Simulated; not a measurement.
# The band structure of HgS, by element

HgS, trigonal, space group P3₂21 (No. 154), with a = 4.145 Å and c = 9.496 Å. Calculated with the LDA functional (a plane-wave cutoff of 420 eV and 6 × 6 × 4 k-points). The size of the dots shows how much of each state lies on each element, as shares of the weight projected on atoms.

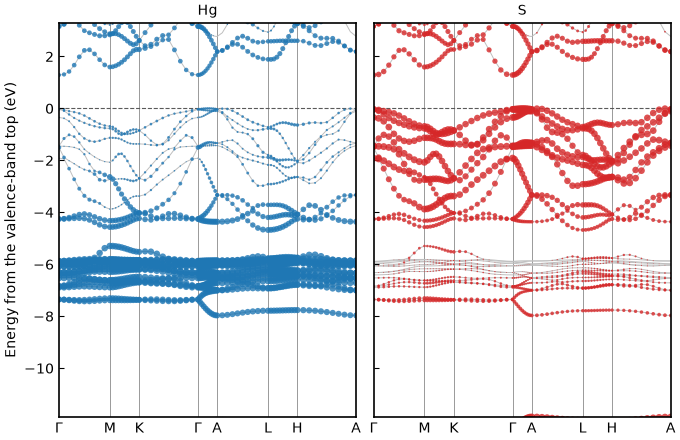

At the valence-band top, between Γ and A (about 50 % of the way from Γ), 87 % of the weight lies on S and 13 % on Hg. At the conduction-band bottom, at Γ, 64 % of the weight lies on S and 36 % on Hg. Along this path the valence-band top lies between Γ and A (about 50 % of the way from Γ) and the conduction-band bottom at Γ. The gap between them is 1.29 eV and indirect; the smallest vertical gap is 1.32 eV, at Γ. Another maximum, between A and H (about 10 % of the way from A), lies only 8 meV lower. LDA as a rule gives too small a gap, so the measured one is probably larger. No spin–orbit coupling is included, which for Hg changes the bands noticeably.

Cost of the run (SCF, bands and DOS, LDA, HgS, 6 atoms, k-mesh 6×6×4, cutoff 420 eV, dense mesh 12×12×6): 61 s of wall time on 2 threads of Arm Neoverse V2, shared host.
